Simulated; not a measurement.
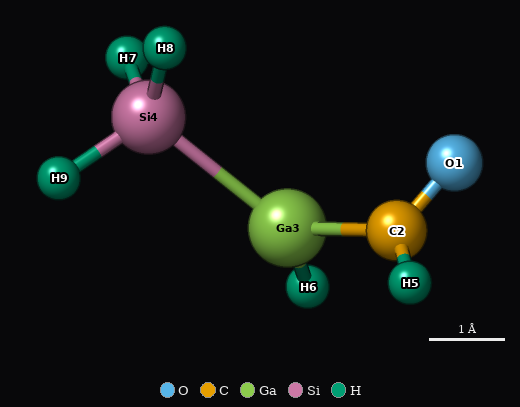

The structure (ball-and-stick view, seen at an oblique angle; atoms are numbered from 1 in the order of the input). Sticks mark near contacts. Bond lengths as drawn: C–Ga 2.02 Å, C–H 1.12 Å, C–O 1.21 Å, Ga–H 1.57 Å, Ga–Si 2.41 Å and H–Si 1.49 Å.

# Single-point calculation, with input and output: CH5GaOSi (charge +1)

System: CH5GaOSi, charge +1, multiplicity 2.
Method: UKS PBE-QIDH/aug-cc-pVDZ.

The geometry comes from this level: PBE0-D4/def2-TZVP.

### Input file
```yaml
crystal:
  periodic: [false, false, false]
  atoms:
    - {symbol: O, position_ang: [-1.027825, 1.959704, -1.508763]}
    - {symbol: C, position_ang: [-1.358418, 1.580206, -0.407909]}
    - {symbol: Ga, position_ang: [0.204085, 0.741101, 0.549215]}
    - {symbol: Si, position_ang: [0.783066, -1.548909, 0.070511]}
    - {symbol: H, position_ang: [-2.412278, 1.730613, -0.075032]}
    - {symbol: H, position_ang: [1.108506, 1.709152, 1.394316]}
    - {symbol: H, position_ang: [2.235251, -1.710608, -0.212419]}
    - {symbol: H, position_ang: [0.009452, -2.087628, -1.079916]}
    - {symbol: H, position_ang: [0.458168, -2.373620, 1.270007]}
basis:
  gaussian: {orbitals: aug-cc-pVDZ}
total_charge: 1
magnetization: {spin_polarized: true, initial_magnetization: 1}
hamiltonian: {xc: {name: PBE-QIDH}}
```

Run as:
```bash
dft run in.yaml --threads 4 --pin off --events-out ev --progress --plain --max-ram 10444MiB
```

### The program's output
```
Functional definition: PBE-QIDH
  name "PBE-QIDH"
  cite "Brémond, Sancho-García, Pérez-Jiménez & Adamo, J. Chem. Phys. 141, 031101 (2014) doi:10.1063/1.4890314"
  cite "Perdew, Burke & Ernzerhof, Phys. Rev. Lett. 77, 3865 (1996) doi:10.1103/PhysRevLett.77.3865"
  parameter a = 3^(-1/3)
  parameter c = 1/3
  exchange = (1 - a)*pbe_x + a*exact_x
  correlation = (1 - c)*pbe_c + c*(mp2_os + mp2_ss)
1564 factors; integrals over basis functions are off by at most 8.5e-4 eV
mean field evaluation 1: about -63366.6790 eV, gradient 4.4e1 eV
mean field evaluation 2: about -63366.6793 eV, gradient 4.4e1 eV
mean field evaluation 4: about -63375.4661 eV, gradient 1.3e1 eV
mean field evaluation 8: about -63376.9139 eV, gradient 2.3e0 eV
mean field evaluation 16: about -63377.3234 eV, gradient 8.5e-2 eV
mean field evaluation 32: about -63377.3236 eV, gradient 9.6e-6 eV
mean field -63377.32364507 eV, -2329.0736852636 hartree, gradient 9.6e-6 eV, S^2 0.772414; 2 other end points of the search recorded, 0 dependent functions left out
16 core orbitals not correlated: weight in the atoms' cores, before any rotation towards them, 1.000 or more for the frozen orbitals, at most 0.000 for the correlated occupied ones
reference -63377.32366414 eV, -2329.0736859642 hartree; 16, 15 occupied and 122, 123 virtual orbitals, 1564 factors
second order -15.56862841 eV of doubles, -0.00000000 eV of singles
Total energy: -63382.51320694 eV, -2329.2643981447 hartree
```

### Key numbers

```tsv
quantity	value
outcome	converged
total energy	−63382.5132 eV
mean-field energy	−63377.3237 eV
⟨S²⟩	0.772
SCF solution under orbital rotations	stable
hardware	4 threads of Arm Neoverse V1, 23 GiB of memory available, shared host
wall time	12 s (CPU time 43 s)
peak memory	0.99 GiB
```
